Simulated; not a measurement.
# ZrO2: complex band structure, part 2 of 2

Aim: the decay constants that govern tunnelling through ZrO2.

PBE DFT, plane waves, PAW files (the session's first sound run).

So far, gap on path (eV): step 2 (band edges, PBE) 3.94; step 5 (LDA) 3.82.

## Step 6: Complex bands at another level

This step: LDA DFT, plane waves, PAW files; complex bands by layer matching along the plane's normal.

The complex bands at that level, over its own gap, at (0, 0) and (-0.1667, 0.4167).

The input, input.yaml:

```yaml
crystal:
  lattice:
    - [5.6783564797, 0.0, 0.0]
    - [2.8391782399, 5.3458867283, 0.0]
    - [2.8391782399, 0.0, 2.8391782399]
  atoms:
    - { symbol: Zr, position: [0.0, 0.0, 0.0] }
    - { symbol: Zr, position: [0.75, 0.5, 0.5] }
    - { symbol: O, position: [0.79839247, 0.40321506, 0.0] }
    - { symbol: O, position: [0.20160753, 0.59678494, 0.0] }
    - { symbol: O, position: [0.95160753, 0.09678494, 0.5] }
    - { symbol: O, position: [0.54839247, 0.90321506, 0.5] }
kpoints:
  mp_grid: { grid: [8, 8, 8] }
scf:
  occupations: { method: fixed }
hamiltonian:
  xc: lda
output:
  eigenvalues: true
  transmission:
    leads: [[0, 0]]
    kpoints: [[0.0, 0.0], [-0.1667, 0.4167]]
    e_range: [-1.0, 4.82]
    de: 0.15
```

Launch:

```bash
> dft run input.yaml --threads 2 --pin off --max-ram 4096MiB --backend cpu --events-out ev --progress --plain --runs-dir out
```

Numbers of over 12 decimals in the logs are rounded to 6 here.

What it wrote:

```text
[...]
Crystal: 6 atoms, lattice volume = 86.186 Å³
Basis set: ecut = 420 eV, 1661 PW (Γ)
Bands: 30, of which v1, the nominal top of the filled ones, is band 24 counted from 1 (23 counted from 0)
Symmetry: 16 space group operations
[...]
k-points: 59 of 512
[...]
SCF iter   1: F=—  HF=-10386.782872 eV  |F-HF|=—  |Δ(HF+E_count)|=         —  Δρ=1.63e-2  dr2=2.08e-1  ethr=1.77e-3  ⟨swp⟩=4.0  Hψ=6602  notcnv=0  defer=154
[...]
SCF iter   6: F=-10386.733606 eV  HF=-10386.733606 eV  |F-HF|=2.12e-8  |Δ(HF+E_count)|=   5.23e-7  Δρ=8.48e-6  dr2=6.76e-8  ethr=2.08e-10  ⟨swp⟩=7.2  Hψ=7419  notcnv=0
SCF 1 converged in 6 iterations: F = -10386.733606 eV  dr2 = 6.76e-8
[...]
transmission: 8 of 16 steps passed
transmission: 16 of 16 steps passed
SCF converged after 6 iterations
Free energy (F): -10386.733606 eV
[...]
Internal energy: -10386.733606 eV  (E = F + TS)
E sigma→0 (E₀):  -10386.733606 eV
Fermi energy:    6.496189 eV
[...]
--- Band table (eV; the first three rows and the last of 59) ---
  k-point 0: bands = [... 20 lower, 6.1960, 6.1960, 6.2132, 6.2132, 10.3235, 11.4243, 11.9657, 12.8005, ... 2 higher]
  k-point 1: bands = [... 20 lower, 5.8331, 5.8944, 5.9506, 6.3324, 10.8942, 11.5157, 12.3795, 12.4651, ... 2 higher]
  k-point 2: bands = [... 20 lower, 5.4094, 5.7482, 6.1834, 6.4306, 11.4317, 11.7256, 12.0359, 12.1493, ... 2 higher]
  k-point 58: bands = [... 20 lower, 5.6404, 5.6542, 5.9201, 6.2231, 11.8473, 11.8497, 12.2341, 12.3082, ... 2 higher]
--- Transmission ---
  basis      : 265 plane waves across, 8 finite elements along
  points     : 2, as listed
[...]
crystal 0  : O4Zr2, at the sites [0, 0], period 2.8392 Å: whole cells are its period
[...]
channels       : 0.000000e0 a spin
[...]
slowest decay  : 0.3408 /Å at (0.0000, 0.0000)
```

Elapsed: 54 s, on 2 threads of Arm Neoverse V2, shared host; peak memory 0.76 GiB.

This step gave:

```yaml
level_to_which_the_leads_are_filled: 1.914 eV from the Fermi level
decay_constant_at_the_filling_level_zone_centre: 0.3408 Å⁻¹
decay_constant_at_the_filling_level_slowest_listed_point: 0.3408 Å⁻¹
```

K parallel (0, 0); values up to 1.5 1/Å, a degenerate pair printed once or twice; energies at which all values exceed this have no row. Im kz of the slowest decaying states against energy, zero at the highest filled level on the SCF mesh:

```tsv
energy (eV)	decay 1 (Å⁻¹)	decay 2 (Å⁻¹)	decay 3 (Å⁻¹)	decay 4 (Å⁻¹)
-1.00	0.0295	0.146	0.258	0.307
0.05	0.178	0.193	0.198	0.261
0.95	0.316	0.417	0.468	0.482
2.00	0.339	0.480	0.496	0.600
3.05	0.268	0.460	0.471	0.588
3.95	0.384	0.412	0.498	0.537
```

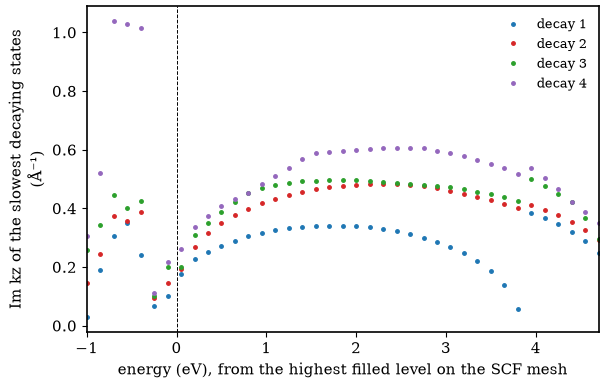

Im kz of the slowest decaying states, plotted against energy.

K parallel (-0.1667, 0.4167); values up to 1.5 1/Å, a degenerate pair printed once or twice; energies at which all values exceed this have no row. Im kz of the slowest decaying states against energy, zero at the highest filled level on the SCF mesh:

```tsv
energy (eV)	decay 1 (Å⁻¹)	decay 2 (Å⁻¹)	decay 3 (Å⁻¹)	decay 4 (Å⁻¹)
-1.00	0.0847	0.137	0.316	0.371
0.05	0.188	0.257	0.275	0.348
0.95	0.398	0.465	0.501	0.530
2.00	0.435	0.506	0.537	0.767
3.05	0.401	0.488	0.524	0.777
3.95	0.284	0.427	0.467	0.662
```

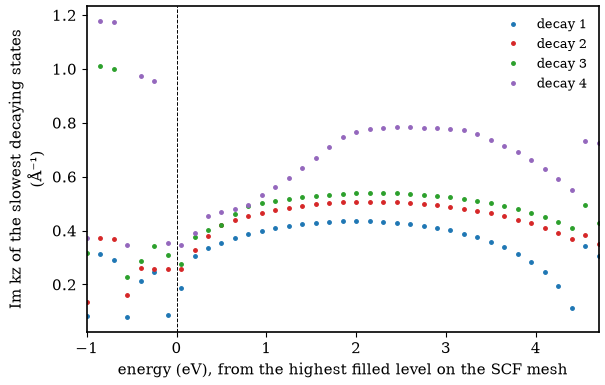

Im kz of the slowest decaying states against energy.

At the listed wavevectors the last open channel is at -0.10 eV and the next at +3.95 eV on the grid. At +1.85 eV, the grid energy nearest the filling level (the middle of the gap on the SCF mesh), the slowest state at the listed wavevectors decays with κ = 0.341 Å⁻¹, its amplitude falling by e over 2.9 Å; the first such run, plane (110), gave 0.351 Å⁻¹.

## Step 7: A check of the settings

This step: PBE DFT, plane waves, PAW files; complex bands by layer matching along the plane's normal; changed: kpoints.mp_grid.grid = [4, 4, 4].

This run repeats an earlier one, its twin (the complex run, plane (110)), with one setting changed (kpoints.mp_grid.grid; files written aside). It is meant to test whether the SCF mesh is converged. Where the input is shown as a difference, that is against the step before, not the twin.

input.yaml: that of step 6 with these lines changed.

```diff
@@ -13,3 +13,3 @@
 kpoints:
-  mp_grid: { grid: [8, 8, 8] }
+  mp_grid: { grid: [4, 4, 4] }
 scf:
@@ -17,3 +17,3 @@
 hamiltonian:
-  xc: lda
+  xc: pbe
 output:
@@ -23,3 +23,3 @@
     kpoints: [[0.0, 0.0], [-0.1667, 0.4167]]
-    e_range: [-1.0, 4.82]
+    e_range: [-1.0, 4.94]
     de: 0.15
```

What it wrote:

```text
[...]
Crystal: 6 atoms, lattice volume = 86.186 Å³
Basis set: ecut = 420 eV, 1661 PW (Γ)
Bands: 30, of which v1, the nominal top of the filled ones, is band 24 counted from 1 (23 counted from 0)
Symmetry: 16 space group operations
[...]
k-points: 13 of 64
[...]
SCF iter   1: F=—  HF=-10648.005519 eV  |F-HF|=—  |Δ(HF+E_count)|=         —  Δρ=2.57e-3  dr2=2.15e-3  ethr=1.77e-3  ⟨swp⟩=3.9  Hψ=1458  notcnv=0  defer=33
[...]
SCF iter   6: F=-10648.008023 eV  HF=-10648.008023 eV  |F-HF|=3.49e-8  |Δ(HF+E_count)|=   4.83e-7  Δρ=5.21e-6  dr2=2.50e-8  ethr=2.08e-10  ⟨swp⟩=8.5  Hψ=1287  notcnv=0
SCF 1 converged in 6 iterations: F = -10648.008023 eV  dr2 = 2.50e-8
[...]
transmission: 8 of 16 steps passed
transmission: 16 of 16 steps passed
SCF converged after 6 iterations
Free energy (F): -10648.008023 eV
[...]
Internal energy: -10648.008023 eV  (E = F + TS)
E sigma→0 (E₀):  -10648.008023 eV
Fermi energy:    6.878763 eV
[...]
--- Band table (eV; the first three rows and the last of 13) ---
  k-point 0: bands = [... 20 lower, 6.5847, 6.5847, 6.6009, 6.6009, 10.8176, 11.8824, 12.6317, 13.2539, ... 2 higher]
  k-point 1: bands = [... 20 lower, 5.8014, 6.1443, 6.5723, 6.8146, 11.9101, 12.1674, 12.4939, 12.6068, ... 2 higher]
  k-point 2: bands = [... 20 lower, 5.5585, 5.5585, 6.8278, 6.8278, 12.1995, 12.1995, 12.4197, 12.4197, ... 2 higher]
  k-point 12: bands = [... 20 lower, 6.0371, 6.0595, 6.3201, 6.6111, 12.3175, 12.3181, 12.6682, 12.7618, ... 2 higher]
--- Transmission ---
  basis      : 265 plane waves across, 8 finite elements along
  points     : 2, as listed
[...]
crystal 0  : O4Zr2, at the sites [0, 0], period 2.8392 Å: whole cells are its period
[...]
channels       : 0.000000e0 a spin
[...]
slowest decay  : 0.3505 /Å at (0.0000, 0.0000)
```

Wall time 53 s (2 threads); peak memory 0.75 GiB; 86 s of CPU time.

This number moved little. The least decay constant is 0.350 Å⁻¹ against 0.351 Å⁻¹ in the twin: no change within 1 %.

Side by side:

```tsv
quantity	this run	sound run	difference
free energy (eV)	-10648.01	-10648.01	0.00453
Fermi energy (eV)	6.8788	6.8777	0.00103
gap on the k-mesh (eV)	3.9389	3.9407	-0.00183
level to which the leads are filled (eV from the Fermi level)	1.9694	1.9703	-9.1e-4
decay constant at the filling level, zone centre (Å⁻¹)	0.35055	0.35071	-1.6e-4
decay constant at the filling level, slowest listed point (Å⁻¹)	0.3505	0.3507	-2.0e-4
```

## Step 8: Summary of results

```yaml
band_gap: 3.94 eV
least_decay_constant_at_mid_gap_normal_to_110: 0.351 Å⁻¹
least_decay_constant_on_a_mesh_normal_to_110: 0.351 Å⁻¹
least_decay_constant_lda: 0.341 Å⁻¹
```

What this shows: With PBE, the slowest decay at the wavevectors tried is κ = 0.351 Å⁻¹, normal to (110). Through such a film the transmission near mid-gap falls as exp(−2κd), a factor of ten every 3.3 Å. A free electron under a barrier of half the gap would need a mass of 0.24 mₑ to decay at this rate. With LDA the gap goes from 3.94 to 3.82 eV and the decay constant, over the first 2 listed wavevectors, from 0.351 to 0.341 Å⁻¹. A semilocal functional narrows gaps, so real decay constants are likely larger.

[Logs are printed without paths, hosts, clocks, repeated set-up lines and the standing remarks that a program may print on its own settings, such as how far it seeks lower states.]

[Hosts, paths, dates, database ids (printed as entryN), source tags and the programs' standing remarks are cut or masked in the printed files.]
